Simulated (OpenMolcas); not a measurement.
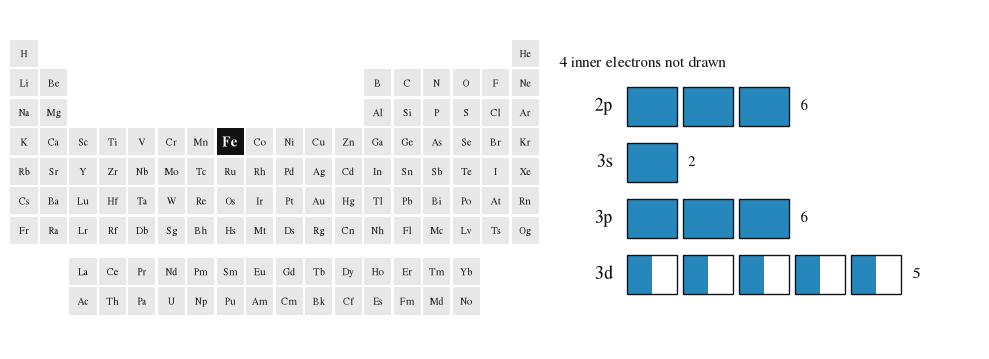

Figure 1. Left, the place of iron in the periodic table; right, the outer shells of the leading configuration of the lowest level: a box for each of the 2l + 1 orbitals, shaded by the share of the shell that is filled, with the electron count at the right.

Fe³⁺: multiconfigurational calculation

System: Fe³⁺, among 6 point charges of −2.2 e at 1.93 Å, octahedron (Oh), whose field is part of the energies.
Method: state-averaged SS-CASPT2, IPEA shift 0.25, imaginary shift 0.1 hartree, closed shells 3s 3p correlated, active space 5 electrons in the shell 3d, basis ANO-RCC-VDZP, DKH2 scalar Hamiltonian, spin-orbit coupling by RASSI with atomic mean-field integrals (OpenMolcas).

### Input file
```
&GATEWAY
Coord
1

Fe 0.0 0.0 0.0
Basis=ANO-RCC-VDZP
Group=XYZ
NoMove
AngMom=0.0 0.0 0.0
AMFI
XField
3 Angstrom 0
1.930000 0.000000 0.000000 -2.200000
0.000000 1.930000 0.000000 -2.200000
0.000000 0.000000 1.930000 -2.200000
&SEWARD
&RASSCF
FileOrb=start.orb
Symmetry=1
Spin=6
nActEl=5 0 0
Inactive=3 6
Ras2=5 0
CIRoot=1 1 1
SDav=1
CIMx=300
Iter=120 100
PrWF=0.3
OrbListing=Nothing
MaxOrb=0
>>> COPY $Project.JobIph JOB001
&RASSCF
FileOrb=start.orb
Symmetry=1
Spin=4
nActEl=5 0 0
Inactive=3 6
Ras2=5 0
CIRoot=24 24 1
SDav=24
CIMx=300
Iter=120 100
PrWF=0.3
OrbListing=Nothing
MaxOrb=0
>>> COPY $Project.JobIph JOB002
&RASSCF
FileOrb=start.orb
Symmetry=1
Spin=2
nActEl=5 0 0
Inactive=3 6
Ras2=5 0
CIRoot=75 75 1
SDav=75
CIMx=300
Iter=120 100
PrWF=0.3
OrbListing=Nothing
MaxOrb=0
>>> COPY $Project.JobIph JOB003
&RASSI
NrOfJobIphs=3 1 24 75
1
1 2 3 4 5 6 7 8 9 10 11 12 13 14 15 16 17 18 19 20 21 22 23 24
1 2 3 4 5 6 7 8 9 10 11 12 13 14 15 16 17 18 19 20 21 22 23 24 25 26 27
28 29 30 31 32 33 34 35 36 37 38 39 40 41 42 43 44 45 46 47 48 49 50 51
52 53 54 55 56 57 58 59 60 61 62 63 64 65 66 67 68 69 70 71 72 73 74 75
IphNames
JOB001
JOB002
JOB003
EJob
SpinOrbit
DIPRint=1.0
SOCoupling=1000.0
Subsets=2
Property=9
'ANGMOM' 1 'ANGMOM' 2 'ANGMOM' 3 'MLTPL  1' 1 'MLTPL  1' 2 'MLTPL  1' 3
'AMFI' 1 'AMFI' 2 'AMFI' 3
SOProperty=3
'ANGMOM' 1 'ANGMOM' 2 'ANGMOM' 3
>>> COPY JOB001 $Project.JobIph
&CASPT2
Multistate=1 1
Frozen=2 3
IPEA=0.25
Imaginary=0.1
MaxIter=60
WThr=0.0 0.3 0.05
PrWF=0.5
NoMix
>>> COPY JOB002 $Project.JobIph
&CASPT2
Multistate=24 1 2 3 4 5 6 7 8 9 10 11 12 13 14 15 16 17 18 19 20 21 22
23 24
NoMult
Frozen=2 3
IPEA=0.25
Imaginary=0.1
MaxIter=60
WThr=0.0 0.3 0.05
PrWF=0.5
NoMix
>>> COPY JOB003 $Project.JobIph
&CASPT2
Multistate=75 1 2 3 4 5 6 7 8 9 10 11 12 13 14 15 16 17 18 19 20 21 22
23 24 25 26 27 28 29 30 31 32 33 34 35 36 37 38 39 40 41 42 43 44 45 46
47 48 49 50 51 52 53 54 55 56 57 58 59 60 61 62 63 64 65 66 67 68 69 70
71 72 73 74 75
NoMult
Frozen=2 3
IPEA=0.25
Imaginary=0.1
MaxIter=60
WThr=0.0 0.3 0.05
PrWF=0.5
NoMix
```

The file start.orb holds starting orbitals from an earlier step. A driver script formed the levels outside the program, from RASSI's spin-orbit matrix and the CASPT2 energies (for multi-state variants, the effective Hamiltonian), averaged over the components of each term or state. The log and the time are those of the CASPT2 step.

Hardware: 1 thread of Arm Neoverse V2, 24 GiB of memory available, shared host.

Command:
```bash
OMP_NUM_THREADS=1 MOLCAS_MEM=1689 MOLCAS_PROJECT=a pymolcas a.inp > a.log  # once for each step of the input, in one work folder
```

### Output (extracts)
```
--- CASPT2 ---
Orbital specifications:
      -----------------------

      Symmetry species                           1   2
                                                ag  au
      Frozen orbitals                            2   3
      Inactive orbitals                          1   3
      Active orbitals                            5   0
      Secondary orbitals                         7  13
      Deleted orbitals                           0   0
      Number of basis functions                 15  19
Type of calculation                        SS-CASPT2
      Fock operator                              state-specific
      IPEA shift                                 0.25
      Real shift                                 0.00
      Imaginary shift                            0.10
      The input orbitals will be transformed to quasi-canonical
Reference energy:       -1280.3392083028
      E2 (Non-variational):      -0.2651636740
      Shift correction:          -0.0000781165
      E2 (Variational):          -0.2652417905
      Total energy:           -1280.6044500933
      Residual norm:              0.0000000750
      Reference weight:           0.96045
      Contributions to the CASPT2 correlation energy
      Active & Virtual Only:         -0.0526732523
      One Inactive Excited:          -0.1363947471
      Two Inactive Excited:          -0.0760956746
::    CASPT2 Root  1     Total energy:  -1280.60445009
--- CASPT2 ---
Orbital specifications:
      -----------------------

      Symmetry species                           1   2
                                                ag  au
      Frozen orbitals                            2   3
      Inactive orbitals                          1   3
      Active orbitals                            5   0
      Secondary orbitals                         7  13
      Deleted orbitals                           0   0
      Number of basis functions                 15  19
Type of calculation                        SS-CASPT2
      Fock operator                              state-specific
      IPEA shift                                 0.25
      Real shift                                 0.00
      Imaginary shift                            0.10
      The input orbitals will be transformed to quasi-canonical
Reference energy:       -1280.1791504300
      E2 (Non-variational):      -0.2794019328
      Shift correction:          -0.0000953626
      E2 (Variational):          -0.2794972954
      Total energy:           -1280.4586477254
      Residual norm:              0.0000009039
      Reference weight:           0.95693
      Contributions to the CASPT2 correlation energy
      Active & Virtual Only:         -0.0591669021
      One Inactive Excited:          -0.1412954479
      Two Inactive Excited:          -0.0789395828
Reference energy:       -1280.1791504300
      E2 (Non-variational):      -0.2788743842
      Shift correction:          -0.0000947336
      E2 (Variational):          -0.2789691178
      Total energy:           -1280.4581195478
      Residual norm:              0.0000006981
      Reference weight:           0.95712
      Contributions to the CASPT2 correlation energy
      Active & Virtual Only:         -0.0589724622
      One Inactive Excited:          -0.1410555267
      Two Inactive Excited:          -0.0788463954
::    CASPT2 Root  1     Total energy:  -1280.45864773
::    CASPT2 Root  2     Total energy:  -1280.45811955
::    CASPT2 Root  3     Total energy:  -1280.45836167
::    CASPT2 Root  4     Total energy:  -1280.44993940
::    CASPT2 Root  5     Total energy:  -1280.44998318
::    CASPT2 Root  6     Total energy:  -1280.44996972
::    CASPT2 Root  7     Total energy:  -1280.44700220
::    CASPT2 Root  8     Total energy:  -1280.44686291
::    CASPT2 Root  9     Total energy:  -1280.44542661
::    CASPT2 Root 10     Total energy:  -1280.41489708
::    CASPT2 Root 11     Total energy:  -1280.41394152
::    CASPT2 Root 12     Total energy:  -1280.41453513
::    CASPT2 Root 13     Total energy:  -1280.42017360
::    CASPT2 Root 14     Total energy:  -1280.42017069
::    CASPT2 Root 15     Total energy:  -1280.42009759
::    CASPT2 Root 16     Total energy:  -1280.41446068
::    CASPT2 Root 17     Total energy:  -1280.41444753
::    CASPT2 Root 18     Total energy:  -1280.34901870
::    CASPT2 Root 19     Total energy:  -1280.34947230
::    CASPT2 Root 20     Total energy:  -1280.34928558
::    CASPT2 Root 21     Total energy:  -1280.34173461
::    CASPT2 Root 22     Total energy:  -1280.33765465
::    CASPT2 Root 23     Total energy:  -1280.33776455
::    CASPT2 Root 24     Total energy:  -1280.33765994
--- CASPT2 ---
Orbital specifications:
      -----------------------

      Symmetry species                           1   2
                                                ag  au
      Frozen orbitals                            2   3
      Inactive orbitals                          1   3
      Active orbitals                            5   0
      Secondary orbitals                         7  13
      Deleted orbitals                           0   0
      Number of basis functions                 15  19
Type of calculation                        SS-CASPT2
      Fock operator                              state-specific
      IPEA shift                                 0.25
      Real shift                                 0.00
      Imaginary shift                            0.10
      The input orbitals will be transformed to quasi-canonical
Reference energy:       -1280.1106035506
      E2 (Non-variational):      -0.2795982564
      Shift correction:          -0.0001021434
      E2 (Variational):          -0.2797003998
      Total energy:           -1280.3903039503
      Residual norm:              0.0000002124
      Reference weight:           0.95662
      Contributions to the CASPT2 correlation energy
      Active & Virtual Only:         -0.0583424498
      One Inactive Excited:          -0.1477865529
      Two Inactive Excited:          -0.0734692536
Reference energy:       -1280.1106035506
      E2 (Non-variational):      -0.2794920506
      Shift correction:          -0.0001022030
      E2 (Variational):          -0.2795942536
      Total energy:           -1280.3901978041
      Residual norm:              0.0000002061
      Reference weight:           0.95666
      Contributions to the CASPT2 correlation energy
      Active & Virtual Only:         -0.0583130099
      One Inactive Excited:          -0.1477191427
      Two Inactive Excited:          -0.0734598980
::    CASPT2 Root  1     Total energy:  -1280.39030395
::    CASPT2 Root  2     Total energy:  -1280.39019780
::    CASPT2 Root  3     Total energy:  -1280.39032947
::    CASPT2 Root  4     Total energy:  -1280.38575082
::    CASPT2 Root  5     Total energy:  -1280.38156104
::    CASPT2 Root  6     Total energy:  -1280.38155762
::    CASPT2 Root  7     Total energy:  -1280.38157438
::    CASPT2 Root  8     Total energy:  -1280.38171657
::    CASPT2 Root  9     Total energy:  -1280.38153384
::    CASPT2 Root 10     Total energy:  -1280.38176287
::    CASPT2 Root 11     Total energy:  -1280.37775984
::    CASPT2 Root 12     Total energy:  -1280.37771549
::    CASPT2 Root 13     Total energy:  -1280.37311342
::    CASPT2 Root 14     Total energy:  -1280.37135108
::    CASPT2 Root 15     Total energy:  -1280.37097044
::    CASPT2 Root 16     Total energy:  -1280.37095534
::    CASPT2 Root 17     Total energy:  -1280.36620805
::    CASPT2 Root 18     Total energy:  -1280.36624546
::    CASPT2 Root 19     Total energy:  -1280.35707345
::    CASPT2 Root 20     Total energy:  -1280.35708022
::    CASPT2 Root 21     Total energy:  -1280.35696240
::    CASPT2 Root 22     Total energy:  -1280.34240085
::    CASPT2 Root 23     Total energy:  -1280.34540210
::    CASPT2 Root 24     Total energy:  -1280.34602495
::    CASPT2 Root 25     Total energy:  -1280.34605858
::    CASPT2 Root 26     Total energy:  -1280.33327309
::    CASPT2 Root 27     Total energy:  -1280.33335985
::    CASPT2 Root 28     Total energy:  -1280.33321671
::    CASPT2 Root 29     Total energy:  -1280.32983501
::    CASPT2 Root 30     Total energy:  -1280.33001907
```

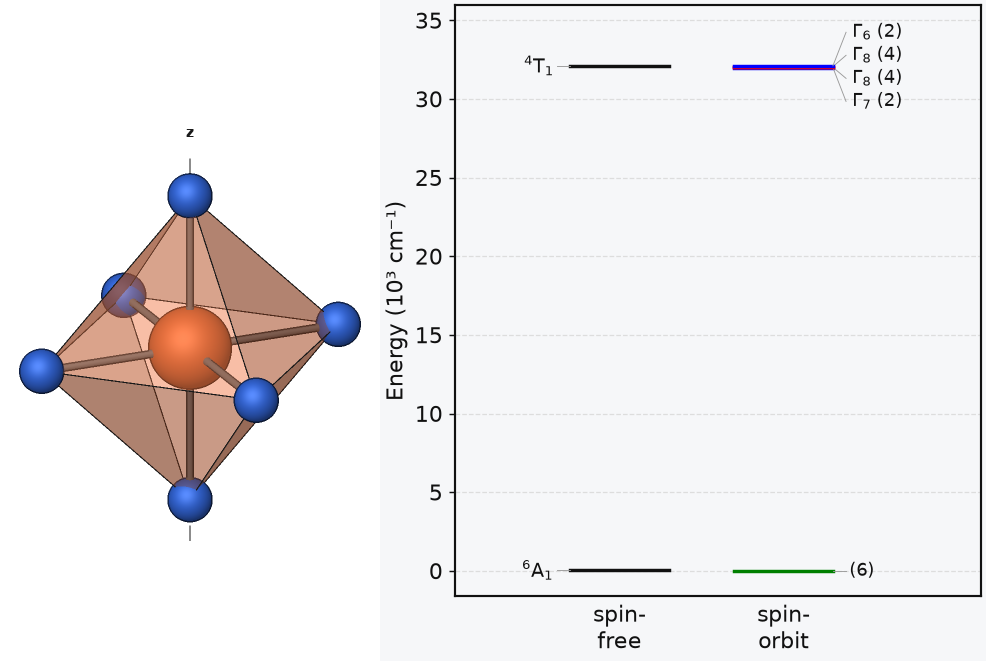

Figure 2. Fe³⁺ (3d⁵) among 6 point charges of −2.2 e at 1.93 Å, arranged as: octahedron (Oh), with its levels. Labels give the representation in O, Td, D4 or D3 as the site allows (double group for half-integer spin) where it could be assigned and, in brackets, the degeneracy; spin-free states, where drawn, share the zero of the spin-orbit levels. The ground level is 6-fold degenerate, 100 % from states of spin multiplicity 6. The next level lies at 32,000 cm⁻¹ (Γ₇). The lowest spin-free state is ⁶A₁, from the free-ion S term.

### Key numbers

| quantity | value |
| --- | --- |
| outcome | converged; degenerate states are split by up to 210 cm⁻¹ |
| energy of the lowest spin-free term | −1280.60445 hartree |
| energy of the lowest spin-orbit level | −1280.60459 hartree |
| CASPT2 correlation energy | −0.2652 hartree |
| largest spread among components of a term | 209.7 cm⁻¹ |
| lowest reference weight | 0.948 |
| wall time | 5.5 s |
| peak memory | 0.35 GiB |

### Remarks

The components of ⁴T1, which symmetry makes degenerate, are split by 210 cm⁻¹ in CASPT2, and those of 7 more by over 50 cm⁻¹. This is an artefact; the levels of such states rest on averages and are uncertain by about as much. Limits: point charges lack covalency, field too small at true ligand charges; small active space favours high spin, ground spin may be wrong.
